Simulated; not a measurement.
# CsLuS2: band edges against volume, part 2 of 4

Aim: follow the gap, extrema and masses of CsLuS2 with volume. The cell was relaxed beforehand at this level; its volume lies 3.5 % under that of the starting entry.

DFT PBEsol, scalar-relativistic, plane waves, PAW.

So far. Step 2 (Tighter thresholds): Little changed from the start: no atom moved by 0.005 Å and no cell edge by 0.1 %.

### 4. Bands over the whole zone, band mesh 12×12×12, V/V0 1.06

A mesh of 12×12×12 points at fixed density shows where the extrema lie and feeds the interpolation.

File input.yaml:

```yaml
crystal:
  lattice:
    - [2.0163118608, 1.1641181956, 8.0445637253]
    - [-2.0163118608, 1.1641181956, 8.0445637253]
    - [0.0, -2.3282363912, 8.0445637253]
  atoms:
    - { symbol: Cs, position: [1.0, 0.0, 0.0] }
    - { symbol: Lu, position: [0.5, 0.5, 0.5] }
    - { symbol: S, position: [0.7743694124, 0.7743694124, 0.7743694124] }
    - { symbol: S, position: [0.2256305876, 0.2256305876, 0.2256305876] }
kpoints:
  mp_grid: { grid: [9, 9, 9] }
  band_path:
    path:
      - [[0.0, 0.0, 0.0], [0.5, 0.5, 0.5], [0.81937293, 0.18062707, 0.5]]
      - [[0.5, -0.18062707, 0.18062707], [0.5, 0.0, 0.0], [0.0, 0.0, 0.0], [0.34031353, -0.34031353, 0.0]]
      - [[0.65968647, 0.0, 0.34031353], [0.5, 0.0, 0.5], [0.0, 0.0, 0.0]]
    npoints: 8
hamiltonian:
  xc: pbesol
scf:
  occupations: { method: gaussian, width: 0.01 }
  n_extra_bands: 10
output:
  eigenvalues: true
  boltztrap: { nscf_kmesh: [12, 12, 12] }
checkpoint:
  read: start.run
  write: ck
  compress: false
  write_wavefunctions: false
  write_every: 100000
```

On the command line:

```console
dft run input.yaml --threads 4 --pin off --max-ram 8192MiB --backend cpu --events-out ev --progress --plain --runs-dir out
```

Numbers of over 12 decimals in the logs are rounded to 6 here.

Log:

```text
Warning: checkpoint.read: basis.xc_grid differs: saved 2, current 1 (points along each axis for each point of the dense box; where the key is left out runs that use forces, runs that use the stress, dielectric runs by a finite field, finite-displacement phonons, runs of phonons.displacement_patterns under a GGA or a meta-GGA, phonons by method: dfpt, dielectric runs by the response, runs on support functions, runs on [...]
[...]
Crystal: 4 atoms, lattice volume = 113.294 Å³
Basis set: ecut = 420 eV, 2229 PW (Γ), FFT grids on a1−a3, a2−a3, a3
Bands: 33, of which v1, the nominal top of the filled ones, is band 23 counted from 1 (22 counted from 0)
Symmetry: 12 space group operations
[...]
k-points: 85 of 729
[...]
SCF iter   2: F=-21974.397942 eV  HF=-21974.397942 eV  |F-HF|=3.26e-9  |Δ(HF+E_count)|=   2.49e-7  Δρ=7.23e-7  dr2=3.22e-10  ethr=2.23e-12  ⟨swp⟩=8.0  Hψ=15266  notcnv=0
SCF 1 converged in 2 iterations: F = -21974.397942 eV  dr2 = 3.22e-10
[...]
NSCF: frozen V_eff on 59 k-points
[...]
SCF converged after 2 iterations
Free energy (F): -21974.397942 eV
[...]
Internal energy: -21974.397942 eV  (E = F + TS)
E sigma→0 (E₀):  -21974.397942 eV
Fermi energy:    8.226874 eV
[...]
--- Band table (eV; the first three rows and the last of 85) ---
  k-point 0: bands = [... 19 lower, 5.4945, 7.1023, 7.2109, 7.2109, 9.8772, 10.6656, 10.8588, 10.8588, ... 6 higher]
  k-point 1: bands = [... 19 lower, 5.5415, 6.6473, 7.0532, 7.0640, 10.2203, 10.6652, 11.1278, 11.2364, ... 6 higher]
  k-point 2: bands = [... 19 lower, 5.6532, 5.8009, 6.7245, 6.9187, 10.2704, 10.8543, 11.7084, 11.7787, ... 6 higher]
  k-point 84: bands = [... 19 lower, 5.5621, 6.6585, 6.7544, 7.0085, 10.3014, 10.9290, 11.1661, 11.3250, ... 6 higher]
```

Elapsed: 11 s, on 4 threads of Arm Neoverse V1, shared host; peak memory 0.61 GiB.

The electronic bands at the labelled points (eV, zero at the Fermi level of the run; v1 is the highest filled band, c1 the lowest empty one):

| point | v4 | v3 | v2 | v1 | c1 | c2 | c3 | c4 |
| --- | --- | --- | --- | --- | --- | --- | --- | --- |
| Γ | -2.73 | -1.12 | -1.02 | -1.02 | 1.65 | 2.44 | 2.63 | 2.63 |
| T | -2.70 | -1.89 | -1.09 | -1.09 | 2.06 | 2.59 | 2.71 | 2.71 |
| H2 | -3.20 | -2.38 | -2.22 | -2.14 | 2.54 | 3.54 | 3.66 | 4.33 |
| jump to H0 | -3.20 | -2.38 | -2.22 | -2.14 | 2.54 | 3.54 | 3.66 | 4.33 |
| L | -2.41 | -2.20 | -2.19 | -1.96 | 1.68 | 2.05 | 3.89 | 4.01 |
| Γ | -2.73 | -1.12 | -1.02 | -1.02 | 1.65 | 2.44 | 2.63 | 2.63 |
| S0 | -3.19 | -2.37 | -2.26 | -2.11 | 2.55 | 3.56 | 3.67 | 4.25 |
| jump to S2 | -3.19 | -2.37 | -2.26 | -2.11 | 2.55 | 3.56 | 3.67 | 4.25 |
| F | -2.70 | -2.51 | -1.84 | -1.69 | 0.98 | 2.94 | 3.90 | 4.40 |
| Γ | -2.73 | -1.12 | -1.02 | -1.02 | 1.65 | 2.44 | 2.63 | 2.63 |

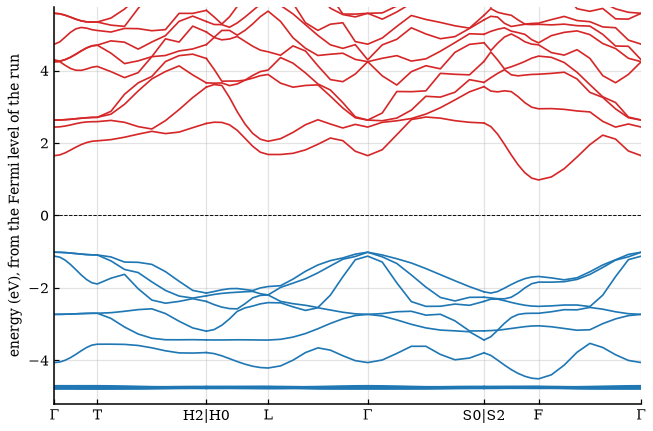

Electronic bands along the path; lines of filled and empty bands in two colours.

The path shows an indirect gap of 2.00 eV (valence top at Γ, conduction bottom at F). The least direct gap is 2.67 eV.

### 5. Curvature at the band edges, V/V0 1.06

Central differences along 13 directions give the curvature at each extremum. Two step lengths are used, which the caption names.

input.yaml, the sections that differ from step 4:

```yaml
kpoints:
  mp_grid: { grid: [9, 9, 9] }
output:
  eigenvalues: true
  eigenstates:
    kpoints:
      - [0.0, -0.5, -0.5]
      - [0.002567248, -0.502567248, -0.5]
      - [0.001482201, -0.498517799, -0.502964403]
      - [0.010242657, -0.489757343, -0.489757343]
      - [0.002863393, -0.500767244, -0.502096149]
      - [0.000767244, -0.502863393, -0.497903851]
      - [0.00905797, -0.494572666, -0.492757348]
      - [-0.005427334, -0.50905797, -0.507242652]
      [... 151 more points cut here ...]
# crystal, hamiltonian, scf, checkpoint: as in step 4
```

Log:

```text
[...]
Crystal: 4 atoms, lattice volume = 113.294 Å³
Basis set: ecut = 420 eV, 2229 PW (Γ), FFT grids on a1−a3, a2−a3, a3
Bands: 33, of which v1, the nominal top of the filled ones, is band 23 counted from 1 (22 counted from 0)
Symmetry: 12 space group operations
[...]
k-points: 85 of 729
[...]
SCF iter   2: F=-21974.397942 eV  HF=-21974.397942 eV  |F-HF|=3.26e-9  |Δ(HF+E_count)|=   2.49e-7  Δρ=7.23e-7  dr2=3.22e-10  ethr=2.23e-12  ⟨swp⟩=8.0  Hψ=15266  notcnv=0
SCF 1 converged in 2 iterations: F = -21974.397942 eV  dr2 = 3.22e-10
[...]
SCF converged after 2 iterations
Free energy (F): -21974.397942 eV
[...]
Internal energy: -21974.397942 eV  (E = F + TS)
E sigma→0 (E₀):  -21974.397942 eV
Fermi energy:    8.226874 eV
[...]
--- Band table (eV; the first three rows and the last of 85) ---
  k-point 0: bands = [... 19 lower, 5.4945, 7.1023, 7.2109, 7.2109, 9.8772, 10.6656, 10.8588, 10.8588, ... 6 higher]
  k-point 1: bands = [... 19 lower, 5.5415, 6.6473, 7.0532, 7.0640, 10.2203, 10.6652, 11.1278, 11.2364, ... 6 higher]
  k-point 2: bands = [... 19 lower, 5.6532, 5.8009, 6.7245, 6.9187, 10.2704, 10.8543, 11.7084, 11.7787, ... 6 higher]
  k-point 84: bands = [... 19 lower, 5.5621, 6.6585, 6.7544, 7.0085, 10.3014, 10.9290, 11.1661, 11.3250, ... 6 higher]
```

Run time: 8.8 s. Hardware: 4 threads; peak memory 0.58 GiB; 34 s of CPU time.

This step gave:

* gap: 1.995 eV
* least direct gap at the extrema: 2.664 eV

Principal masses from central differences at 0.008 and 0.03 1/Å; none where several bands meet, where no mass tensor could be fitted or where the gap at the point is too small for a parabola. Band extrema:

| band | point | k1 | k2 | k3 | valleys in the zone | degeneracy | E - E_VBM (eV) | direct gap there (eV) | m1 (m_e) | m2 (m_e) | m3 (m_e) | DOS mass of one valley (m_e) | conductivity mass (m_e) | non-parabolicity (1/eV) |
| --- | --- | --- | --- | --- | --- | --- | --- | --- | --- | --- | --- | --- | --- | --- |
| conduction | F | 0 | -0.5 | -0.5 | 3 | 1 | 1.995 | 2.664 | 0.281 | 0.426 | 1.35 | 0.545 | 0.451 | - |
| conduction | Γ | 0 | 0 | 0 | 1 | 1 | 2.666 | 2.666 | 0.385 | 0.385 | 0.427 | 0.399 | 0.398 | - |
| valence | Γ | 0 | 0 | 0 | 1 | 2 | 0 | 2.666 | - | - | - | - | - | - |

Cartesian directions of the cell. Directional masses, by row:

| band | point | branch from the edge | offset from the edge (eV) | m along 100 (m_e) | m along 010 (m_e) | m along 001 (m_e) | m along 110 (m_e) | m along 101 (m_e) | m along 011 (m_e) | m along 111 (m_e) |
| --- | --- | --- | --- | --- | --- | --- | --- | --- | --- | --- |
| conduction | F | 1 | 0 | 0.562 | 0.337 | 0.526 | 0.744 | 0.822 | 0.482 | 1.14 |
| conduction | Γ | 1 | 0 | 0.385 | 0.385 | 0.427 | 0.385 | 0.405 | 0.405 | 0.398 |
| valence | Γ | 1 | 0 | 0.839 | 0.84 | 3.12 | 0.84 | 1.35 | 1.09 | 1.27 |
| valence | Γ | 2 | 0 | 0.221 | 0.221 | 3.12 | 0.221 | 0.41 | 0.443 | 0.309 |
| valence | Γ | 3 | 0.1086 | 4.31 | 4.31 | 0.31 | 4.31 | 0.58 | 0.581 | 0.794 |

The band alignment (eV, zero at the valence-band maximum):

|  | energy (eV) |
| --- | --- |
| conduction F | 2.00 |
| conduction Γ | 2.67 |
| valence Γ | 0.00 |
| valence Γ | 0.00 |
| valence Γ | -0.11 |

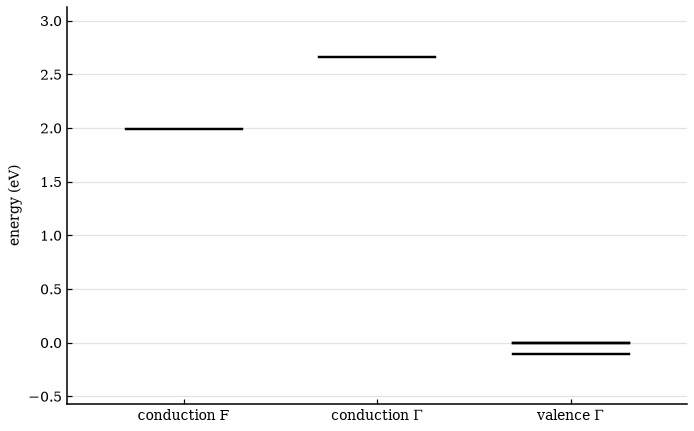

Band alignment.

At V/V0 = 1.06 the gap is 1.99 eV, from Γ to F.

### 6. Another volume, V/V0 1.03

The next volume of the series.

The cell differs from the one that the last finished run ended in (a 8.375 → 8.311 Å, b 8.375 → 8.311 Å, c 8.375 → 8.311 Å).

File input.yaml:

```yaml
crystal:
  lattice:
    - [1.9949641242, 1.1517930741, 7.9850765744]
    - [-1.9949641242, 1.1517930741, 7.9850765744]
    - [0.0, -2.3035861483, 7.9850765744]
  atoms:
    - { symbol: Cs, position: [1.0, 0.0, 0.0] }
    - { symbol: Lu, position: [0.5, 0.5, 0.5] }
    - { symbol: S, position: [0.772994733, 0.772994733, 0.772994733] }
    - { symbol: S, position: [0.227005267, 0.227005267, 0.227005267] }
kpoints:
  mp_grid: { grid: [9, 9, 9] }
hamiltonian:
  xc: pbesol
scf:
  occupations: { method: gaussian, width: 0.02 }
output:
  forces: true
  stress: true
  eigenvalues: true
relax:
  adjacent_minimum: "off"
  f_tol: 0.001
  max_steps: 60
  cell: { stress_tol: 0.02, fix: [volume] }
```

Log:

```text
[...]
Crystal: 4 atoms, lattice volume = 110.088 Å³
Basis set: ecut = 420 eV, 2187 PW (Γ), FFT grids on a1−a3, a2−a3, a3, exchange–correlation on 54×54×120 points (8 copies of the dense FFT grid, shifted against one another)
Bands: 28, of which v1, the nominal top of the filled ones, is band 23 counted from 1 (22 counted from 0)
Symmetry: 12 space group operations
[...]
--- Relaxed structure (3 steps of the walk, 2 accepted, 1 SCFs on fresh bases) ---
[...]
cell:  # Å, volume = 110.0880 Å³
    - [1.996503, 1.152681, 7.972774]
    - [-1.996503, 1.152681, 7.972774]
    - [0, -2.305363, 7.972774]
  atoms:
    - { symbol: Cs, position: [1.0, 0.0, 0.0] }
    - { symbol: Lu, position: [0.500000, 0.500000, 0.5] }
    - { symbol: S, position: [0.773681, 0.773681, 0.773681] }
    - { symbol: S, position: [0.226319, 0.226319, 0.226319] }
[key lines of the parts left out:]
SCF converged after 6 iterations
Free energy (F): -21974.435607 eV
Fermi energy:    8.526799 eV
P = ⅓ Tr σ = -1.3091 GPa (-13.091 kbar)
```

It took 21 s on 4 threads; peak memory 0.6 GiB.

Relaxation path:

| step | energy less that of the first step (eV) | largest force component (eV/Å) | pressure (GPa) | volume (Å³) |
| --- | --- | --- | --- | --- |
| 1 | 0.0000 | 0.1416 | -1.54 | 110.09 |
| 2 | 0.0017 | 0.1778 | -1.00 | 110.09 |
| 3 | -0.0024 | 0.0004 | -1.31 | 110.09 |
| 4* | -0.0024 | 0.0003 | -1.31 | 110.09 |

Relaxation steps marked * repeat the geometry before them on a plane-wave basis chosen anew for their cell, so energy and pressure can jump there. Relaxation step 2 was tried and not accepted.

The run keeps the 12 symmetry operations that it works with, so distortions that break them were not tested.

| conventional cell, symmetrised | before | after | change |
| --- | --- | --- | --- |
| a (Å) | 3.990 | 3.993 | +0.1 % |
| b (Å) | 3.990 | 3.993 | +0.1 % |
| c (Å) | 23.955 | 23.918 | -0.2 % |
| volume (Å³/atom) | 27.52 | 27.52 | +0.0 % |

The atoms that moved most (Å, as changes of fractional coordinates times the final cell):

| atom | dx | dy | dz | length |
| --- | --- | --- | --- | --- |
| S3 | 0.000 | 0.000 | 0.016 | 0.016 |
| S4 | 0.000 | 0.000 | -0.016 | 0.016 |

Final coordinates:

```xyz
4
Lattice="1.9965 1.1527 7.9728 -1.9965 1.1527 7.9728 0.0000 -2.3054 7.9728" Properties=species:S:1:pos:R:3 pbc="T T T"
Cs    1.9965    1.1527    7.9728
Lu    0.0000    0.0000   11.9592
S     0.0000    0.0000   18.5051
S     0.0000    0.0000    5.4132
```

The relaxation ends with a largest force component of 3.5e-4 eV/Å.

### 7. Band mesh and path, band mesh 12×12×12, V/V0 1.03

File input.yaml:

```yaml
crystal:
  lattice:
    - [1.9965026724, 1.1526813554, 7.9727743702]
    - [-1.9965026724, 1.1526813554, 7.9727743702]
    - [0.0, -2.3053627108, 7.9727743702]
  atoms:
    - { symbol: Cs, position: [1.0, 0.0, 0.0] }
    - { symbol: Lu, position: [0.5, 0.5, 0.5] }
    - { symbol: S, position: [0.7736807816, 0.7736807816, 0.7736807816] }
    - { symbol: S, position: [0.2263192184, 0.2263192184, 0.2263192184] }
kpoints:
  mp_grid: { grid: [9, 9, 9] }
  band_path:
    path:
      - [[0.0, 0.0, 0.0], [0.5, 0.5, 0.5], [0.81939829, 0.18060171, 0.5]]
      - [[0.5, -0.18060171, 0.18060171], [0.5, 0.0, 0.0], [0.0, 0.0, 0.0], [0.34030086, -0.34030086, 0.0]]
      - [[0.65969914, 0.0, 0.34030086], [0.5, 0.0, 0.5], [0.0, 0.0, 0.0]]
    npoints: 8
hamiltonian:
  xc: pbesol
scf:
  occupations: { method: gaussian, width: 0.01 }
  n_extra_bands: 10
output:
  eigenvalues: true
  boltztrap: { nscf_kmesh: [12, 12, 12] }
checkpoint:
  read: start.run
  write: ck
  compress: false
  write_wavefunctions: false
  write_every: 100000
```

Log:

```text
[...]
Crystal: 4 atoms, lattice volume = 110.088 Å³
Basis set: ecut = 420 eV, 2187 PW (Γ), FFT grids on a1−a3, a2−a3, a3
Bands: 33, of which v1, the nominal top of the filled ones, is band 23 counted from 1 (22 counted from 0)
Symmetry: 12 space group operations
[...]
k-points: 85 of 729
[...]
--- Band table (eV; the first three rows and the last of 85) ---
  k-point 0: bands = [... 19 lower, 5.7896, 7.4390, 7.5441, 7.5441, 10.2702, 11.0731, 11.1871, 11.1871, ... 6 higher]
  k-point 1: bands = [... 19 lower, 5.8384, 6.9618, 7.3796, 7.3847, 10.6037, 11.0158, 11.4667, 11.6326, ... 6 higher]
  k-point 2: bands = [... 19 lower, 5.9525, 6.0901, 7.0404, 7.2135, 10.5727, 11.2568, 12.0669, 12.1371, ... 6 higher]
  k-point 84: bands = [... 19 lower, 5.8611, 6.9706, 7.0740, 7.3303, 10.6542, 11.3091, 11.5066, 11.6896, ... 6 higher]
[key lines of the parts left out:]
SCF converged after 2 iterations
Free energy (F): -21974.435633 eV
Fermi energy:    8.526890 eV
```

Run time: 11 s. Hardware: 4 threads; peak memory 0.6 GiB.

Electronic bands along the path, in eV, zero at the Fermi level of the run; v1 is the highest filled band, c1 the lowest empty one:

| point | v4 | v3 | v2 | v1 | c1 | c2 | c3 | c4 |
| --- | --- | --- | --- | --- | --- | --- | --- | --- |
| Γ | -2.74 | -1.09 | -0.98 | -0.98 | 1.74 | 2.55 | 2.66 | 2.66 |
| T | -2.70 | -1.89 | -1.07 | -1.07 | 2.14 | 2.66 | 2.74 | 2.74 |
| H2 | -3.21 | -2.42 | -2.25 | -2.16 | 2.61 | 3.60 | 3.72 | 4.45 |
| jump to H0 | -3.21 | -2.42 | -2.25 | -2.16 | 2.61 | 3.60 | 3.72 | 4.45 |
| L | -2.42 | -2.23 | -2.22 | -1.95 | 1.66 | 2.07 | 4.00 | 4.16 |
| Γ | -2.74 | -1.09 | -0.98 | -0.98 | 1.74 | 2.55 | 2.66 | 2.66 |
| S0 | -3.20 | -2.41 | -2.29 | -2.12 | 2.62 | 3.61 | 3.74 | 4.37 |
| jump to S2 | -3.20 | -2.41 | -2.29 | -2.12 | 2.62 | 3.61 | 3.74 | 4.37 |
| F | -2.77 | -2.54 | -1.81 | -1.67 | 0.94 | 3.03 | 4.01 | 4.50 |
| Γ | -2.74 | -1.09 | -0.98 | -0.98 | 1.74 | 2.55 | 2.66 | 2.66 |

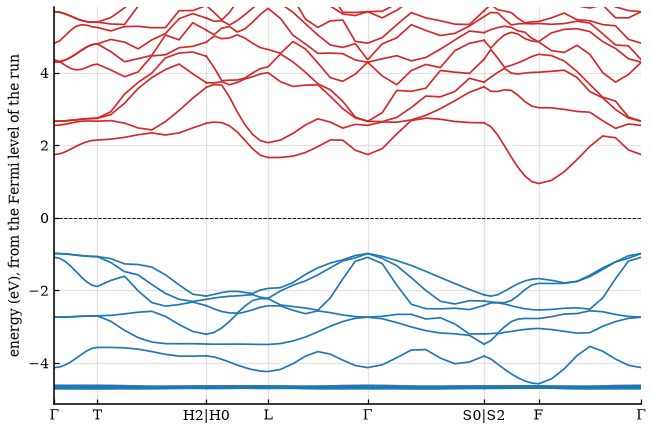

Electronic bands along the path; lines of filled and empty bands in two colours.

On this path the gap is indirect, 1.93 eV, with the valence top at Γ and the conduction bottom at F. The least direct gap is 2.62 eV.

### 8. Curvature at the band edges, V/V0 1.03

input.yaml, the sections that differ from step 7:

```yaml
kpoints:
  mp_grid: { grid: [9, 9, 9] }
output:
  eigenvalues: true
  eigenstates:
    kpoints:
      - [0.0, -0.5, -0.5]
      - [0.002542026, -0.502542026, -0.5]
      - [0.001467639, -0.498532361, -0.502935279]
      - [0.010151252, -0.489848748, -0.489848748]
      - [0.002835262, -0.500759706, -0.502075556]
      - [0.000759706, -0.502835262, -0.497924444]
      - [0.008975503, -0.494619465, -0.492821981]
      - [-0.005380535, -0.508975503, -0.507178019]
      [... 151 more points cut here ...]
# crystal, hamiltonian, scf, checkpoint: as in step 7
```

Log:

```text
[...]
Crystal: 4 atoms, lattice volume = 110.088 Å³
Basis set: ecut = 420 eV, 2187 PW (Γ), FFT grids on a1−a3, a2−a3, a3
Bands: 33, of which v1, the nominal top of the filled ones, is band 23 counted from 1 (22 counted from 0)
Symmetry: 12 space group operations
[...]
k-points: 85 of 729
[...]
--- Band table (eV; the first three rows and the last of 85) ---
  k-point 0: bands = [... 19 lower, 5.7896, 7.4390, 7.5441, 7.5441, 10.2702, 11.0731, 11.1871, 11.1871, ... 6 higher]
  k-point 1: bands = [... 19 lower, 5.8384, 6.9618, 7.3796, 7.3847, 10.6037, 11.0158, 11.4667, 11.6326, ... 6 higher]
  k-point 2: bands = [... 19 lower, 5.9525, 6.0901, 7.0404, 7.2135, 10.5727, 11.2568, 12.0669, 12.1371, ... 6 higher]
  k-point 84: bands = [... 19 lower, 5.8611, 6.9706, 7.0740, 7.3303, 10.6542, 11.3091, 11.5066, 11.6896, ... 6 higher]
[key lines of the parts left out:]
SCF converged after 2 iterations
Free energy (F): -21974.435633 eV
Fermi energy:    8.526890 eV
```

Elapsed: 9 s, on 4 threads; peak memory 0.57 GiB; 35 s of CPU time.

Principal masses from central differences at 0.008 and 0.03 1/Å; none where several bands meet, where no mass tensor could be fitted or where the gap at the point is too small for a parabola. Band extrema:

| band | point | k1 | k2 | k3 | valleys in the zone | degeneracy | E - E_VBM (eV) | direct gap there (eV) | m1 (m_e) | m2 (m_e) | m3 (m_e) | DOS mass of one valley (m_e) | conductivity mass (m_e) | non-parabolicity (1/eV) |
| --- | --- | --- | --- | --- | --- | --- | --- | --- | --- | --- | --- | --- | --- | --- |
| conduction | F | 0 | -0.5 | -0.5 | 3 | 1 | 1.927 | 2.619 | 0.27 | 0.417 | 1.33 | 0.531 | 0.438 | - |
| conduction | Γ | 0 | 0 | 0 | 1 | 1 | 2.726 | 2.726 | 0.401 | 0.401 | 0.457 | 0.419 | 0.418 | - |
| valence | Γ | 0 | 0 | 0 | 1 | 2 | 0 | 2.726 | - | - | - | - | - | - |

At V/V0 = 1.03 the gap is 1.93 eV, from Γ to F, against 1.99 eV (Γ to F) at 1.06.

(Continued in part 3 of 4.)

[Launcher and loader lines and one remark on files are left out of these logs.]

[Logs are printed without paths, hosts, clocks, repeated set-up lines and the standing remarks that a program may print on its own settings, such as how far it seeks lower states.]

[Hosts, paths, dates, database ids (printed as entryN), source tags and the programs' standing remarks are cut or masked in the printed files.]
